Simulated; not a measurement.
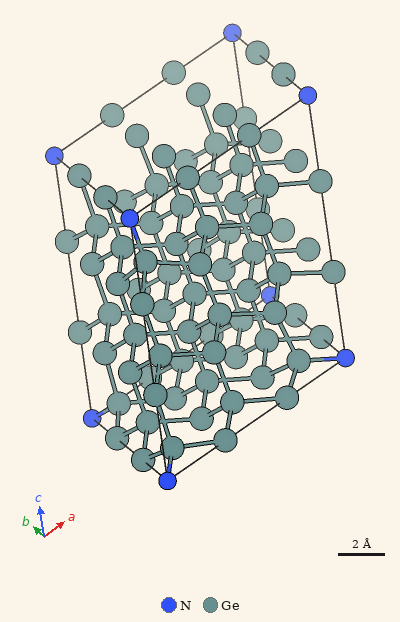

*The structure (ball-and-stick view of the cell of the calculation, seen slightly off an axis).*

Near neighbours in the crystal (not all of them lie inside the picture): N has 4 Ge at 2.13 to 2.16 Å; Ge has 4 Ge at 2.44 to 2.51 Å; Ge has 3 Ge at 2.49 to 2.50 Å and 1 N at 2.13 to 2.16 Å.

## Run report: Ge53N, single-point calculation (part 1 of 2)

- system: Ge53N (defect cell, 54 atoms in the cell)
- method: DFT PBE, scalar-relativistic, plane waves, PAW, spin-polarised

The structure derives from an entry of the Crystallography Open Database.

Input
```yaml
crystal:
  lattice:
    - [0.0, 8.48673, 8.48673]
    - [8.48673, 0.0, 8.48673]
    - [8.48673, 8.48673, 0.0]
  atoms:
    - { symbol: "N", position: [-0.0003990181, -0.000752881, -0.0006146757] }
    - { symbol: Ge, position: [0.0011505107, 0.0008776101, 0.3257870358] }
    - { symbol: Ge, position: [0.001334169, 0.0010631934, 0.6713282627] }
    - { symbol: Ge, position: [0.0011102871, 0.3255527739, 0.0011433378] }
    - { symbol: Ge, position: [0.0012610705, 0.3324595669, 0.3327164746] }
    - { symbol: Ge, position: [0.0010833724, 0.3251188819, 0.6717423463] }
    - { symbol: Ge, position: [0.0013354404, 0.6711226055, 0.0013062356] }
    - { symbol: Ge, position: [0.001138133, 0.6714405722, 0.3253382255] }
    - { symbol: Ge, position: [-1.30881e-05, 0.6660423986, 0.6663053436] }
    - { symbol: Ge, position: [0.3257241049, 0.0009300164, 0.0011339017] }
    - { symbol: Ge, position: [0.3327279143, 0.001010034, 0.3326878773] }
    - { symbol: Ge, position: [0.3253136869, 0.0008892409, 0.6717012852] }
    - { symbol: Ge, position: [0.3327177405, 0.3324763449, 0.0012484523] }
    - { symbol: Ge, position: [0.3327961629, 0.3325556325, 0.3328001896] }
    - { symbol: Ge, position: [0.3326425006, 0.3324189506, 0.6670262894] }
    - { symbol: Ge, position: [0.3253046458, 0.6714868491, 0.0011267912] }
    - { symbol: Ge, position: [0.3326387795, 0.6667680451, 0.3326854714] }
    - { symbol: Ge, position: [0.3323540206, 0.6667283942, 0.6669650882] }
    - { symbol: Ge, position: [0.6713925586, 0.0011087808, 0.0012912941] }
    - { symbol: Ge, position: [0.6717676426, 0.0008730379, 0.3252895322] }
    - { symbol: Ge, position: [0.6662499116, -0.000212422, 0.6662794269] }
    - { symbol: Ge, position: [0.6717348292, 0.3250978441, 0.0011185432] }
    - { symbol: Ge, position: [0.6670195764, 0.332414612, 0.3326674725] }
    - { symbol: Ge, position: [0.6669489933, 0.3321348187, 0.6669669787] }
    - { symbol: Ge, position: [0.6662362719, 0.6660679975, 3.11843e-05] }
    - { symbol: Ge, position: [0.6669750796, 0.6667418532, 0.3323574263] }
    - { symbol: Ge, position: [0.6661927418, 0.6660387318, 0.6662755145] }
    - { symbol: Ge, position: [0.0730329204, 0.0728661647, 0.0730682899] }
    - { symbol: Ge, position: [0.0837300537, 0.0834935738, 0.4168636962] }
    - { symbol: Ge, position: [0.0728440687, 0.0726230636, 0.7822625002] }
    - { symbol: Ge, position: [0.0837052714, 0.4166788204, 0.0837268399] }
    - { symbol: Ge, position: [0.0838677517, 0.4165895145, 0.4168849592] }
    - { symbol: Ge, position: [0.0824904957, 0.4162417518, 0.7513423852] }
    - { symbol: Ge, position: [0.0728415558, 0.7820856784, 0.0728334734] }
    - { symbol: Ge, position: [0.0824903318, 0.7510892281, 0.4164705457] }
    - { symbol: Ge, position: [0.0822389962, 0.7510820346, 0.7512910091] }
    - { symbol: Ge, position: [0.4169017741, 0.0835071351, 0.0836926869] }
    - { symbol: Ge, position: [0.416884539, 0.0836468205, 0.4168019038] }
    - { symbol: Ge, position: [0.4163977715, 0.0823188098, 0.7513183647] }
    - { symbol: Ge, position: [0.4168351393, 0.4166296917, 0.0838827411] }
    - { symbol: Ge, position: [0.4170194497, 0.4168127383, 0.4170376225] }
    - { symbol: Ge, position: [0.4169021561, 0.4167170193, 0.7509753372] }
    - { symbol: Ge, position: [0.4163734372, 0.7511373511, 0.0825394206] }
    - { symbol: Ge, position: [0.4169188743, 0.7507642168, 0.4169206101] }
    - { symbol: Ge, position: [0.4164250275, 0.7511920998, 0.7513983359] }
    - { symbol: Ge, position: [0.7823601921, 0.0726309066, 0.0727891196] }
    - { symbol: Ge, position: [0.7513250556, 0.0822951579, 0.4164359064] }
    - { symbol: Ge, position: [0.7512845736, 0.0820606176, 0.7512678827] }
    - { symbol: Ge, position: [0.751281165, 0.4162642799, 0.0825189281] }
    - { symbol: Ge, position: [0.7509465436, 0.4167348361, 0.4169290791] }
    - { symbol: Ge, position: [0.7513210706, 0.4162990067, 0.7514091303] }
    - { symbol: Ge, position: [0.7512801382, 0.7511121372, 0.0822366827] }
    - { symbol: Ge, position: [0.7513934765, 0.7511682143, 0.4164963541] }
    - { symbol: Ge, position: [0.7502785661, 0.7501351446, 0.7503528612] }
magnetization:
  spin_polarized: true
basis:
  ecutwfc: 420
  fft_grid_basis: typed
kpoints:
  mp_grid: { grid: [1, 1, 1] }
hamiltonian:
  xc: pbe
  pseudopotentials: { kind: paw }
scf:
  occupations: { method: gaussian, width: 0.05 }
  n_extra_bands: 20
output:
  forces: true
  stress: false
  eigenvalues: true
  bader: false
  write_density: false
  volumetric_format: npy
  populations: true
  band_densities:
    - { e_range: [-0.25, 0.25] }
    - { e_range: [-1.2, 0.0] }
    - { e_range: [0.0, 1.2] }
    - { e_range: [-0.13, 0.75] }
    - { e_range: [-1.31, -0.99] }
    - { e_range: [1.21, 1.54] }
    - { e_range: [-1.58, -1.46] }
  dos:
    e_range: [-30, 8]
    de: 0.02
    method: { smearing: { sigma: 0.03, scheme: gaussian } }
    projected: { site_lists: { Ge: [Ge], "N": ["N"] } }
checkpoint:
  read: start.run
  write: ck
  compress: false
  write_wavefunctions: false
  write_every: 100000
```

Machine: 8 threads of Intel Xeon (Sapphire Rapids), 32 GiB of memory available, shared host.

Launch command:
```bash
dft run input.yaml --threads 8 --pin off --max-ram 16384MiB --backend cpu --events-out ev --progress --plain --runs-dir out
```

What the program printed
```
Warning: checkpoint.read: spin seed differs: saved a98b24f8ca70…, current fabeab18c3a5…; the loaded state replaces the seed-built initial guess (but the starting_ns of a DFT+U solve that opens without the state's occupation matrices), so the run may converge into the producing seed's basin, or, where the symmetry group that follows from this deck's starting moments and starting_ns does not hold the saved magnetisation, lose that magnetisation at its first build. Where atoms have moved since the state was saved, this difference can also decide whether moments are moved with them. A self-consistent run of this deck without the state starts from its starting moments and, under a DFT+U term, its starting_ns
scf.n_extra_bands = 20 over 374 filled bands (N_el = 747.0): the run solves 394 bands
Engine: dft, x86_64-unknown-linux-gnu
Pseudopotentials: kind: paw
Pseudopotential: N, paw, valence charge 5, recommended cutoff 420 eV (normal), N.paw
Pseudopotential: Ge, paw, valence charge 14, recommended cutoff 420 eV (normal), Ge.paw
Functional definition: PBE
  parameter kappa = 0.804
  parameter beta = 0.06672455060314922
  exchange = pbe_x(kappa = kappa, mu = beta*pi^2/3)
  correlation = pbe_c(beta = beta)
Crystal: 54 atoms, lattice volume = 1222.506 Å³
Basis set: ecut = 420 eV, 23973 PW (Γ), exchange–correlation on 162×162×162 points (8 copies of the dense FFT grid, shifted against one another)
Bands: 394, of which v1, the nominal top of the filled ones, is band 374 counted from 1 (373 counted from 0)
Symmetry: 1 space group operations
Space group: P1 (ITA 1), of the structure as read, at distance tolerance 1.1e-4 Å
k-points: 1
Non-local potential: N, projectors of the file, l = 0: 2, l = 1: 2, l = 2: 1
Non-local potential: Ge, projectors of the file, l = 0: 2, l = 1: 2, l = 2: 3, l = 3: 1
PAW form: soft (Blöchl's): semilocal exchange-correlation on the pseudo side does not see the compensation charge
PAW one-centre angular grid: N, 110 points (default); XC on 64 Gauss nodes
PAW one-centre angular grid: Ge, 590 points (default); XC on 64 Gauss nodes
Initial density: read from a saved state, or passed on in memory by an earlier SCF of this step, an earlier step, the calling program or the single point that the run made first
Stability of the state it starts from, as read at its close in the collinear treatment: not read negative (Ritz values of 1 − χ₀K, real part plus size of imaginary part, from 0.45 to 0.81, by its mixing steps under no symmetry); its run was given moments
Initial wavefunctions: pseudopotential atomic-orbital guess
Functional: x = pbe(κ = 0.804, μ = 0.2195149727645171), c = pbe(β = 0.06672455060314922)
iter 1 solved again at ethr=1.77e-7 eV; its pass at ethr=3.10e-3 eV (dr2=1.32e-3 eV) is discarded
SCF iter   1: F=—  HF=-227997.072617 eV  |F-HF|=—  |Δ(HF+E_count)|=         —  Δρ=5.94e-7 (↑5.94e-7 ↓5.74e-7)  dr2=6.50e-9  dr2_m=4.49e-10  M=0.001 μB ∫|m|=0.001 μB  β_m=0.30  ethr=1.77e-7  ⟨swp⟩=3.0  Hψ=4494  notcnv=0
eigensolver tolerance schedule: the retry pair's looser diagonalisation over-reported the residual by 203112.21 of it (diagonalisation noise at an unbounded share of the residual, at the tolerance the schedule requests for it); recorded, not acted on — ethr = c·dr2/N_el stays at c = 1.0e-1
preconditioner: auto → Resta (q_TF=auto, 2.513 Å⁻¹)  ε∞=3.1  [insulator: Δε(μ)=0.166 eV  Ē_g=19.816 eV  σ=0.050 eV  W_gap=0.51  n_scr=330 (ndim 8)  ℏωp=29.0 eV  f_vac=0.095  D(μ)=23.68/eV (n_scr^D=136)  ε∞_Penn≈3.1]
spin=Collinear: Resta preconditioning applied to the charge; magnetization (m = ρ↑ − ρ↓) channel mixes plain (no charge-response kernel on spin).
SCF iter   2: F=—  HF=-227997.073215 eV  |F-HF|=—  |Δ(HF+E_count)|=   5.98e-4  Δρ=3.02e-7 (↑2.74e-7 ↓3.02e-7)  dr2=1.32e-9  dr2_m=3.81e-10  M=0.001 μB ∫|m|=0.001 μB  β_m=0.26  ethr=1.00e-12  ⟨swp⟩=5.0  Hψ=2710  notcnv=0
SCF iter   3: F=-227997.073215 eV  HF=-227997.073215 eV  |F-HF|=2.91e-11  |Δ(HF+E_count)|=  4.37e-10  Δρ=2.47e-7 (↑2.21e-7 ↓2.47e-7)  dr2=6.69e-10  dr2_m=3.51e-10  M=0.001 μB ∫|m|=0.001 μB  ethr=1.00e-12  ⟨swp⟩=1.0  Hψ=1584  notcnv=0
SCF 1 converged in 3 iterations: F = -227997.073215 eV  dr2 = 6.69e-10
  greatest PAW one-centre occupation: 0.998 electrons in one spin orbital (limit 2), on the Ge atom at site 45 (counted from 0), in its partial waves of l = 2
NSCF: frozen V_eff on 1 k-points
SCF converged after 3 iterations
Magnetization: 0.0006 μB (373.5003 up, 373.4997 down)
Absolute magnetization: 0.0007 μB (∫|ρ↑−ρ↓|, with the PAW one-centre terms)
Spin contamination: 0.0000 ħ² per cell (⟨S²⟩ above its minimum at these occupations)
Per-site moments (μB) at R_I (Å): [(1.80517507318348e-5, 0.8777227313665624), (3.866222997690661e-6, 1.0102714912470825), (3.936160905053885e-6, 1.0108180696352584), (3.916341032613707e-6, 1.0103240651565029), (4.901525856341526e-6, 1.0064195053360032), (9.631822529361882e-6, 1.0101996370514874), (3.9812264108633595e-6, 1.0109586323661264), (9.62781459056124e-6, 1.0101266037960017), (4.785085268953183e-6, 1.0094333928427726), (3.815411038715999e-6, 1.0102860416441175), (4.888756788250792e-6, 1.0065379375927181), (9.639918656620728e-6, 1.009929883805627), (4.892475070495076e-6, 1.006433265410974), (7.667384289441844e-6, 1.0062183412616075), (6.634878939114162e-6, 1.010581764145665), (9.637950116270244e-6, 1.0100561666280854), (6.6278260039377585e-6, 1.010446318060853), (6.605131611844971e-6, 1.0106661633969363), (3.873204408052994e-6, 1.0108860932054937), (9.63759344305154e-6, 1.0099740671884139), (4.738180386186555e-6, 1.0092073536788637), (9.629786719917899e-6, 1.0099911807486832), (6.642242351146118e-6, 1.0106277012719398), (6.604627649996752e-6, 1.0107743461302898), (4.759279619346829e-6, 1.0093117020849194), (6.603256926021973e-6, 1.0106483408934757), (1.0471576384576649e-5, 1.0096642114639096), (2.1363208426349636e-6, 0.8922836910883433), (1.757369310804518e-6, 1.0064195053360032), (6.433079260247611e-7, 0.8777227313665624), (1.7704291372677458e-6, 1.0065164659249912), (3.0599876979431908e-6, 1.006298160776327), (7.671145954856731e-6, 1.009809866121035), (6.452306866551797e-7, 0.8778806565254743), (7.69824924373196e-6, 1.0099478267982764), (9.169159865543824e-6, 1.0108180696352584), (1.7631686830943736e-6, 1.006433265410974), (3.0560309356364526e-6, 1.0062183412616075), (7.690763585041027e-6, 1.0100175327719136), (3.0647420559423087e-6, 1.0062539104876904), (5.215546738021225e-6, 1.010446318060853), (7.559977992599717e-6, 1.0106661633969363), (7.700403030776718e-6, 1.010061589383491), (7.580625674605279e-6, 1.0108006417106508), (6.236276443488666e-6, 1.0097770390904077), (6.635873092140607e-7, 0.878203114549902), (7.676096791232033e-6, 1.0099839487479496), (9.194417493683368e-6, 1.010920499965777), (7.663794163155022e-6, 1.0098224619004186), (7.557176636858781e-6, 1.0106483408934757), (6.2447377731254644e-6, 1.0096642114639096), (9.1787053876674e-6, 1.0108860932054937), (6.245633787419832e-6, 1.0098265139592397), (1.066679291609707e-5, 1.0092073536788637)]
Free energy (F): -227997.073215 eV
Harris-Foulkes:  -227997.073215 eV  (|F-HF|=2.91e-11)
Internal energy: -227997.043618 eV  (E = F + TS)
E sigma→0 (E₀):  -227997.058416 eV
Entropy (-TS):   -0.029598 eV (-0.548 meV/atom)
Fermi energy:    8.534023 eV
--- Per-component energies (eV) ---
  E_band       = -7912.448856
  E_kinetic    = 6063.566476
  E_local      = -131494.923123  (includes V_loc(G=0)·N_el)
  E_nonlocal   = 22271.076973
  E_hartree    = 57720.172554
  E_xc         = -4059.976794
  E_vxc        = -3495.480118  (∫ρ·V_xc dr)
  E_paw        = -107230.607299  (= ΣΔE_a)
  E_vpaw       = -16697.043561  (= ΣTr[D̂ρ^β])
  E_aug_tail   = 0.018055  (compensation charges beyond the density's cutoff)
  E_ewald      = -71266.370460
  E_smearing   = -0.029598  (= −TS)
  E_closure    = 0.000000  (closes the sum)
  Σ components = -227997.073215   (vs F -227997.073215, Δ=0.00e0)
```

The run behind this (54 atoms in its input, 3 SCF iterations) took 20 s on 8 threads of Intel Xeon Platinum 8488C (Sapphire Rapids). The machine was shared, and the program was a development build.
